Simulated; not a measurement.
**Collinear magnetic orders of Cu2SeO4**

Wanted: the moments of Cu2SeO4 and the energy of each order that was tried.

Program: an electronic-structure code. Level of theory: PBEsol with U = 6 eV on Cu d; plane-wave spin-polarised DFT, collinear, default PAW files, self-consistent single point. Results are calculated unless marked as measured.

### Step 1. Set-up

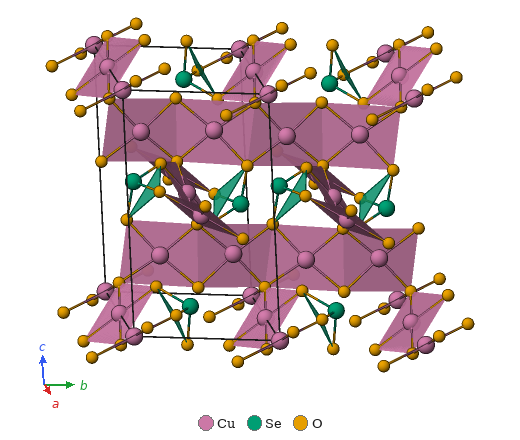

The starting structure, seen slightly off an axis (copper pink, selenium teal, oxygen orange). 1×2×1 cells are drawn. Some periodic images of atoms are drawn too.

### Step 2. Start 1: ferro ++++++++

A self-consistent run from these starting moments shows which magnetic state they lead to.

All moments start parallel, the simplest order.

input.yaml

```yaml
crystal:
  lattice:
    - [6.9939661468, 0.0, 0.0]
    - [0.0, 5.93728289, 0.0]
    - [-6.6400588121, 0.0, 8.448531242]
  atoms:
    - { symbol: Cu, position: [0.49176833, 0.29589843, 0.24107872], spin: 1.0 }
    - { symbol: Cu, position: [0.50823167, 0.79589843, 0.25892128], spin: 1.0 }
    - { symbol: Cu, position: [0.50823167, 0.70410157, 0.75892128], spin: 1.0 }
    - { symbol: Cu, position: [0.0, 0.5, 0.5], spin: 1.0 }
    - { symbol: Cu, position: [0.0, 0.0, 0.0], spin: 1.0 }
    - { symbol: Cu, position: [0.5, 0.0, 0.0], spin: 1.0 }
    - { symbol: Cu, position: [0.5, 0.5, 0.5], spin: 1.0 }
    - { symbol: Cu, position: [0.49176833, 0.20410157, 0.74107872], spin: 1.0 }
    - { symbol: Se, position: [0.834201, 0.07470642, 0.59911622] }
    - { symbol: Se, position: [0.165799, 0.92529358, 0.40088378] }
    - { symbol: Se, position: [0.165799, 0.57470642, 0.90088378] }
    - { symbol: Se, position: [0.834201, 0.42529358, 0.09911622] }
    - { symbol: O, position: [0.04796893, 0.28722196, 0.09943518] }
    - { symbol: O, position: [0.95203107, 0.71277804, 0.90056482] }
    - { symbol: O, position: [0.58661987, 0.06193626, 0.39864056] }
    - { symbol: O, position: [0.34561456, 0.46851555, 0.59861863] }
    - { symbol: O, position: [0.73802554, 0.21541393, 0.15783271] }
    - { symbol: O, position: [0.26197446, 0.71541393, 0.34216729] }
    - { symbol: O, position: [0.34561456, 0.03148445, 0.09861863] }
    - { symbol: O, position: [0.04796893, 0.21277804, 0.59943518] }
    - { symbol: O, position: [0.41338013, 0.93806374, 0.60135944] }
    - { symbol: O, position: [0.65438544, 0.96851555, 0.90138137] }
    - { symbol: O, position: [0.95203107, 0.78722196, 0.40056482] }
    - { symbol: O, position: [0.73802554, 0.28458607, 0.65783271] }
    - { symbol: O, position: [0.41338013, 0.56193626, 0.10135944] }
    - { symbol: O, position: [0.26197446, 0.78458607, 0.84216729] }
    - { symbol: O, position: [0.58661987, 0.43806374, 0.89864056] }
    - { symbol: O, position: [0.65438544, 0.53148445, 0.40138137] }
magnetization:
  spin_polarized: true
kpoints:
  mp_grid: { grid: [4, 4, 4] }
hamiltonian:
  xc: pbesol
  hubbard: { sites: [{ species: Cu, l: d, u_eff: 6.0 }] }
scf:
  occupations: { method: fermi_dirac, width: 0.02 }
checkpoint:
  write: ground.run
  compress: false
  write_wavefunctions: false
  write_every: 100000
```

On the command line:

```bash
dft run input.yaml --threads 32 --pin off --max-ram 92160MiB --backend cuda --events-out ev --progress --plain --runs-dir out --max-vram 78GiB
```

Numbers of over 12 decimals in the logs are rounded to 6 here.

Output:

```text
Cu: projections on atomic orbitals take those of the free atom [Ne] 3s2 3p6 3d10 4s1, of charge +0.00 (hamiltonian.pseudopotentials.projection_atoms); the dataset's partial waves leave at most 2.0e-6 of an orbital's norm unspanned inside its sphere
Se: projections on atomic orbitals take those of the free atom [Ar] 3d10 4s2 4p4, of charge +0.00 (hamiltonian.pseudopotentials.projection_atoms); the dataset's partial waves leave at most 2.3e-6 of an orbital's norm unspanned inside its sphere
O: projections on atomic orbitals take those of the free atom [He] 2s2 2p4, of charge +0.00 (hamiltonian.pseudopotentials.projection_atoms); the dataset's partial waves leave at most 1.9e-8 of an orbital's norm unspanned inside its sphere
Engine: dft, aarch64-unknown-linux-gnu
Pseudopotentials: kind: paw
Pseudopotential: Cu, paw, valence charge 19, recommended cutoff 420 eV (normal), Cu.paw
Pseudopotential: Se, paw, valence charge 16, recommended cutoff 420 eV (normal), Se.paw
Pseudopotential: O, paw, valence charge 6, recommended cutoff 420 eV (normal), O.paw
Functional definition: PBEsol
  exchange = pbesol_x
  correlation = pbesol_c
concurrent solve slots: 30 of 32 are kept, ahead of what memory takes: no pass of the eigensolver takes more rounds on 30
device memory: the entry about to start is reckoned to put 26.2 GiB on a device that reports 174.2 GiB free (of which the cap on the GPU budget leaves the run 78.0 GiB)
GPU FFT provider: cuFFT
GPU libraries: cuBLAS 13.8.1, cuFFT 12.4.0, cuSOLVER 12.3.2
GPU matrix products: emulated (plane waves: as basis.precision tells), large ones in fixed point in workspaces of 1.00 GiB
Crystal: 28 atoms, lattice volume = 350.827 Å³
Basis set: ecut = 420 eV, 6857 PW (Γ)
Bands: 192, of which v1, the nominal top of the filled ones, is band 156 counted from 1 (155 counted from 0)
Symmetry: 4 space group operations
Space group: P21/c (ITA 14), of the structure as read, at distance tolerance 7.1e-5 Å
Magnetic group: BNS 14.75 (UNI 82), of the structure as read, at distance tolerance 7.1e-5 Å
k-points: 30 of 64
Non-local potential: Cu, projectors of the file, l = 0: 3, l = 1: 2, l = 2: 3, l = 3: 1
Non-local potential: Se, projectors of the file, l = 0: 2, l = 1: 2, l = 2: 3, l = 3: 1
Non-local potential: O, projectors of the file, l = 0: 2, l = 1: 2, l = 2: 1
PAW form: soft (Blöchl's): semilocal exchange-correlation on the pseudo side does not see the compensation charge
PAW frozen core: Cu, regenerated for the run's functional, and the local potential with it (the file was generated under x = pbe(κ = 0.804, μ = 0.219515), c = pbe(β = 0.066725))
PAW frozen core: Se, regenerated for the run's functional, and the local potential with it (the file was generated under x = pbe(κ = 0.804, μ = 0.219515), c = pbe(β = 0.066725))
PAW frozen core: O, regenerated for the run's functional, and the local potential with it (the file was generated under x = pbe(κ = 0.804, μ = 0.219515), c = pbe(β = 0.066725))
PAW one-centre angular grid: Cu, 590 points (default); XC on 64 Gauss nodes
PAW one-centre angular grid: Se, 590 points (default); XC on 64 Gauss nodes
PAW one-centre angular grid: O, 110 points (default); XC on 64 Gauss nodes
Initial density: superposition of atomic densities (chi_scale 0.1, normalization cell, long waves kept (reshape's long-wave potential 0.37 eV rms))
Starting moments: Σ|m| = 8 μB on 8 of 28 sites
Initial wavefunctions: pseudopotential atomic-orbital guess
GPU buffer pool allocated for 138240 grid points (all kernels)
GPU transforms: local potential and band sums: pruned to the plane-wave sphere, on 48×40×72
Functional: x = pbesol(κ = 0.804, μ = 0.123457), c = pbesol(β = 0.046)
SCF iter   1: F=—  HF=-83386.561103 eV  |F-HF|=—  |Δ(HF+E_count)|=         —  Δρ=1.59e-1 (↑5.30e-2 ↓1.59e-1)  dr2=2.05e2  dr2_m=1.69e1  M=0.060 μB ∫|m|=0.529 μB  β_m=0.30  ethr=3.10e-3  ⟨swp⟩=5.8  Hψ=41333  notcnv=0  defer=83
preconditioner: auto → Resta (q_TF=auto, 2.675 Å⁻¹)  ε∞=4.7  [insulator: Δε(μ)=0.087 eV  Ē_g=14.792 eV  σ=0.020 eV  W_gap=0.59  n_scr=114 (ndim 8)  ℏωp=28.6 eV  f_vac=0.086  D(μ)=2.41/eV (n_scr^D=6)  ε∞_Penn≈4.7]
spin=Collinear: Resta preconditioning applied to the charge; magnetization (m = ρ↑ − ρ↓) channel mixes plain (no charge-response kernel on spin).
SCF iter   2: F=—  HF=-83352.969220 eV  |F-HF|=—  |Δ(HF+E_count)|=    3.36e1  Δρ=5.56e-2 (↑4.81e-2 ↓5.56e-2)  dr2=2.51e1  dr2_m=5.41e0  M=2.020 μB ∫|m|=2.189 μB  β_m=0.30  ethr=3.10e-3  ⟨swp⟩=3.0  Hψ=23247  notcnv=0  defer=1843
preconditioner: auto → Kerker (q_TF=auto, 2.675 Å⁻¹)  [metal: Δε(μ)=0.003 eV  Ē_g=13.398 eV  σ=0.020 eV  W_gap=0.04  n_scr=114 (ndim 8)  ℏωp=28.6 eV  f_vac=0.088  D(μ)=15.60/eV (n_scr^D=134)]
spin=Collinear: Kerker preconditioning applied to the charge; magnetization (m = ρ↑ − ρ↓) channel mixes plain (no charge-response kernel on spin).
SCF iter   3: F=—  HF=-83348.575900 eV  |F-HF|=—  |Δ(HF+E_count)|=    4.39e0  Δρ=3.37e-2 (↑3.24e-2 ↓3.37e-2)  dr2=1.02e1  dr2_m=2.09e0  M=3.101 μB ∫|m|=3.206 μB  β_m=0.30  ethr=3.10e-3  ⟨swp⟩=2.8  Hψ=18624  notcnv=0  defer=1612
SCF iter   4: F=—  HF=-83347.128950 eV  |F-HF|=—  |Δ(HF+E_count)|=    1.45e0  Δρ=2.76e-2 (↑2.76e-2 ↓2.21e-2)  dr2=4.23e0  dr2_m=9.10e-1  M=3.073 μB ∫|m|=3.201 μB  β_m=0.30  ethr=3.10e-3  ⟨swp⟩=2.7  Hψ=17107  notcnv=0  defer=1607
SCF iter   5: F=—  HF=-83347.576626 eV  |F-HF|=—  |Δ(HF+E_count)|=   4.48e-1  Δρ=1.80e-2 (↑1.80e-2 ↓1.60e-2)  dr2=1.79e0  dr2_m=2.68e-1  M=4.716 μB ∫|m|=4.813 μB  β_m=0.30  ethr=1.36e-3  ⟨swp⟩=2.7  Hψ=16208  notcnv=0  defer=1615
SCF iter   6: F=—  HF=-83348.006719 eV  |F-HF|=—  |Δ(HF+E_count)|=   4.30e-1  Δρ=1.17e-2 (↑7.10e-3 ↓1.17e-2)  dr2=3.88e-1  dr2_m=1.90e-1  M=4.955 μB ∫|m|=5.064 μB  β_m=0.30  ethr=5.73e-4  ⟨swp⟩=2.0  Hψ=16491  notcnv=0  defer=1617
SCF iter   7: F=—  HF=-83348.280036 eV  |F-HF|=—  |Δ(HF+E_count)|=   2.73e-1  Δρ=1.71e-2 (↑1.16e-2 ↓1.71e-2)  dr2=4.41e-1  dr2_m=5.71e-1  M=6.365 μB ∫|m|=6.478 μB  β_m=1.00  ethr=1.24e-4  ⟨swp⟩=2.8  Hψ=17527  notcnv=0  defer=1725
SCF iter   8: F=—  HF=-83348.571439 eV  |F-HF|=—  |Δ(HF+E_count)|=   2.91e-1  Δρ=8.86e-3 (↑8.86e-3 ↓7.43e-3)  dr2=7.46e-2  dr2_m=1.86e-1  M=7.477 μB ∫|m|=7.648 μB  β_m=1.00  ethr=1.24e-4  ⟨swp⟩=2.5  Hψ=16027  notcnv=0  defer=1726
SCF iter   9: F=—  HF=-83349.019006 eV  |F-HF|=—  |Δ(HF+E_count)|=   4.48e-1  Δρ=5.37e-3 (↑5.16e-3 ↓5.37e-3)  dr2=7.49e-2  dr2_m=7.03e-2  M=7.971 μB ∫|m|=8.196 μB  β_m=1.00  ethr=2.39e-5  ⟨swp⟩=2.2  Hψ=20751  notcnv=0  defer=1738
SCF iter  10: F=—  HF=-83349.363297 eV  |F-HF|=—  |Δ(HF+E_count)|=   3.44e-1  Δρ=2.29e-3 (↑2.29e-3 ↓2.09e-3)  dr2=3.40e-2  dr2_m=1.76e-3  M=7.999 μB ∫|m|=8.257 μB  β_m=0.30  ethr=2.39e-5  ⟨swp⟩=2.6  Hψ=19185  notcnv=0  defer=1738
[...]
spin-set hold released at iteration 10 (site moments contracting): the magnetisation degrees of freedom join the quasi-Newton model from the next iteration; the mixer history was flushed
[...]
SCF iter  16: F=—  HF=-83350.148572 eV  |F-HF|=—  |Δ(HF+E_count)|=   2.05e-3  Δρ=3.06e-4 (↑2.14e-4 ↓3.06e-4)  dr2=8.42e-4  dr2_m=1.66e-5  M=8.000 μB ∫|m|=8.335 μB  β_m=0.77  ethr=9.00e-7  ⟨swp⟩=2.0  Hψ=15412  notcnv=0  defer=1738
SCF iter  17: F=—  HF=-83350.147539 eV  |F-HF|=—  |Δ(HF+E_count)|=   1.03e-3  Δρ=2.55e-4 (↑1.22e-4 ↓2.55e-4)  dr2=3.86e-4  dr2_m=2.01e-5  M=8.000 μB ∫|m|=8.335 μB  β_m=0.65  ethr=2.70e-7  ⟨swp⟩=2.0  Hψ=19431  notcnv=0  defer=1738
SCF iter  18: F=—  HF=-83350.146200 eV  |F-HF|=—  |Δ(HF+E_count)|=   1.34e-3  Δρ=1.15e-4 (↑5.71e-5 ↓1.15e-4)  dr2=1.31e-4  dr2_m=5.77e-6  M=8.000 μB ∫|m|=8.336 μB  β_m=0.81  ethr=1.24e-7  ⟨swp⟩=2.0  Hψ=14499  notcnv=0  defer=1738
SCF iter  19: F=—  HF=-83350.145661 eV  |F-HF|=—  |Δ(HF+E_count)|=   5.39e-4  Δρ=5.21e-5 (↑3.60e-5 ↓5.21e-5)  dr2=3.93e-5  dr2_m=5.12e-7  M=8.000 μB ∫|m|=8.335 μB  β_m=0.86  ethr=4.19e-8  ⟨swp⟩=2.0  Hψ=15281  notcnv=0  defer=1738
SCF iter  20: F=—  HF=-83350.147518 eV  |F-HF|=—  |Δ(HF+E_count)|=   1.86e-3  Δρ=2.34e-5 (↑1.48e-5 ↓2.34e-5)  dr2=4.15e-6  dr2_m=3.41e-7  M=8.000 μB ∫|m|=8.336 μB  β_m=0.84  ethr=1.26e-8  ⟨swp⟩=2.0  Hψ=14988  notcnv=0  defer=1738
SCF iter  21: F=—  HF=-83350.147519 eV  |F-HF|=—  |Δ(HF+E_count)|=   1.19e-6  Δρ=3.22e-5 (↑9.86e-6 ↓3.22e-5)  dr2=4.75e-6  dr2_m=4.64e-7  M=8.000 μB ∫|m|=8.336 μB  β_m=0.85  ethr=1.33e-9  ⟨swp⟩=2.0  Hψ=19069  notcnv=0  defer=1738
SCF iter  22: F=—  HF=-83350.147519 eV  |F-HF|=—  |Δ(HF+E_count)|=   5.42e-8  Δρ=1.33e-5 (↑8.68e-6 ↓1.33e-5)  dr2=1.32e-6  dr2_m=4.10e-8  M=8.000 μB ∫|m|=8.336 μB  β_m=0.73  ethr=1.33e-9  ⟨swp⟩=2.0  Hψ=19021  notcnv=0  defer=1738
SCF iter  23: F=—  HF=-83350.147519 eV  |F-HF|=—  |Δ(HF+E_count)|=   2.20e-7  Δρ=7.39e-6 (↑3.59e-6 ↓7.39e-6)  dr2=2.80e-7  dr2_m=1.92e-8  M=8.000 μB ∫|m|=8.336 μB  β_m=0.66  ethr=4.22e-10  ⟨swp⟩=2.0  Hψ=19056  notcnv=0  defer=1738
SCF iter  24: F=—  HF=-83350.147519 eV  |F-HF|=—  |Δ(HF+E_count)|=   1.42e-8  Δρ=4.05e-6 (↑1.90e-6 ↓4.05e-6)  dr2=1.01e-7  dr2_m=7.17e-9  M=8.000 μB ∫|m|=8.336 μB  β_m=0.76  ethr=8.99e-11  ⟨swp⟩=2.0  Hψ=19141  notcnv=0  defer=1738
SCF iter  25: F=-83350.147519 eV  HF=-83350.147519 eV  |F-HF|=5.27e-8  |Δ(HF+E_count)|=   3.30e-8  Δρ=3.96e-6 (↑1.79e-6 ↓3.96e-6)  dr2=8.01e-8  dr2_m=5.68e-9  M=8.000 μB ∫|m|=8.336 μB  ethr=3.21e-11  ⟨swp⟩=2.1  Hψ=21177  notcnv=0
SCF 1 converged in 25 iterations: F = -83350.147519 eV  dr2 = 8.01e-8
  greatest PAW one-centre occupation: 1.000 electrons in one spin orbital (limit 2), on the Cu atom at site 7 (counted from 0), in its partial waves of l = 0
SCF converged after 25 iterations
Magnetization: 8.0000 μB (160.0000 up, 152.0000 down)
Absolute magnetization: 8.2361 μB (∫|ρ↑−ρ↓|, with the PAW one-centre terms)
Spin contamination: 0.0119 ħ² per cell (⟨S²⟩ above its minimum at these occupations)
Per-site moments (μB) at R_I (Å): [(0.650333, 0.803685), (0.650333, 0.803685), (0.650333, 0.803685), (0.616782, 0.795528), (0.616782, 0.795528), (0.611596, 0.797521), (0.611596, 0.797521), (0.650333, 0.803685), (0.00872225, 0.702581), (0.00872225, 0.702581), (0.00872225, 0.702581), (0.00872225, 0.702581), (0.072812, 0.702581), (0.072812, 0.702581), (0.119276, 0.718600), (0.335711, 0.797521), (0.082350, 0.705828), (0.082350, 0.705828), (0.335711, 0.797521), (0.072812, 0.702581), (0.119276, 0.718600), (0.335711, 0.797521), (0.072812, 0.702581), (0.082350, 0.705828), (0.119276, 0.718600), (0.082350, 0.705828), (0.119276, 0.718600), (0.335711, 0.797521)]
Free energy (F): -83350.147519 eV
Harris-Foulkes:  -83350.147519 eV  (|F-HF|=5.27e-8)
Internal energy: -83350.147519 eV  (E = F + TS)
E sigma→0 (E₀):  -83350.147519 eV
Fermi energy:    8.262034 eV
--- Per-component energies (eV) ---
  E_band       = -6013.202613
  E_kinetic    = 5624.406492
  E_local      = -59190.111404  (includes V_loc(G=0)·N_el)
  E_nonlocal   = 1574.429145
  E_hartree    = 26134.664750
  E_xc         = -2266.332430
  E_vxc        = -2778.962036  (∫ρ·V_xc dr)
  E_hubbard    = 7.205900  (on-site DFT+U / exact-exchange correction)
  E_vhub       = -210.092423  (the Hubbard potential's part of the band-sum identity)
  E_paw        = -22926.350414  (= ΣΔE_a)
  E_vpaw       = -3302.297177  (= ΣTr[D̂ρ^β])
  E_aug_tail   = 0.039438  (compensation charges beyond the density's cutoff)
  E_ewald      = -32314.347021
  E_core_change = 6.248026  (= ΣΔE_core)
  E_smearing   = -0.000000  (= −TS)
  E_closure    = -0.000000  (closes the sum)
  Σ components = -83350.147519   (vs F -83350.147519, Δ=0.00e0)
Occupation matrices written to <dir>
```

The job ended after 5.2 s (1 × NVIDIA GB200 with 32 threads of Arm Neoverse V2, shared host; peak memory 1.7 GiB; 66 s of CPU time).

Site moment by element, in μB:

```
element  atoms   mean  spread (r.m.s.)  least  largest
     Cu      8  0.632            0.018  0.612    0.650
     Se      4  0.009            0.000  0.009    0.009
      O     16  0.153            0.107  0.073    0.336
```

The atoms farthest from the mean of their element:

```
atom        x, y, z (Å)  site moment (μB)
 O28   1.91, 3.16, 3.39             0.336
 O22  -1.41, 5.75, 7.62             0.336
 O19   1.76, 0.19, 0.83             0.336
 O16  -1.56, 2.78, 5.06             0.336
 O23   4.00, 4.67, 3.38             0.073
 O20  -3.64, 1.26, 5.06             0.073
 O13  -0.32, 1.71, 0.84             0.073
 O14   0.68, 4.23, 7.61             0.073
```

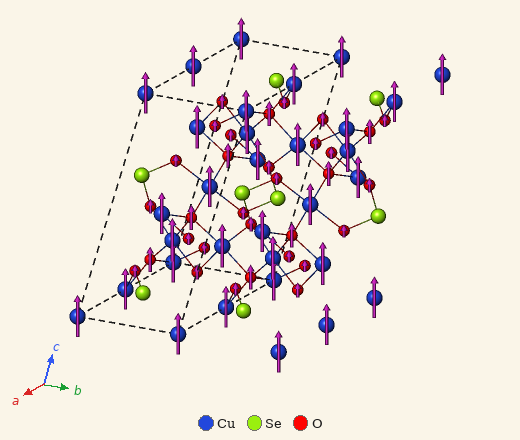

Site moment as arrows, the longest 0.650 μB. Up and down stand for the sign. Arrows give size and sign along the axis of quantisation, drawn up and down the page. Each arrow also spans its atom, so small moments look longer than they are. Bonds to atoms that aren't drawn are left out. 1×2×1 cells are drawn. Some periodic images of atoms are drawn too.

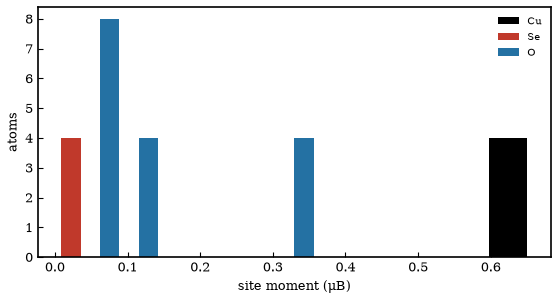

Site moment as a stacked histogram.

The run ends ferromagnetic, with moments up to 0.650 μB.

(Continued in part 2 of 4.)

[Logs and program files are shortened in this print: banners, set-up blocks, solver, clock and traceback lines can be left out without a mark of their own.]

[Logs are printed without paths, hosts, clocks, repeated set-up lines and the standing remarks that a program may print on its own settings, such as how far it seeks lower states.]

[Hosts, paths, dates, database ids (printed as entryN), source tags and the programs' standing remarks are cut or masked in the printed files.]

[Where a cell is said to come from a database of computed structures, the database is the Materials Project.]
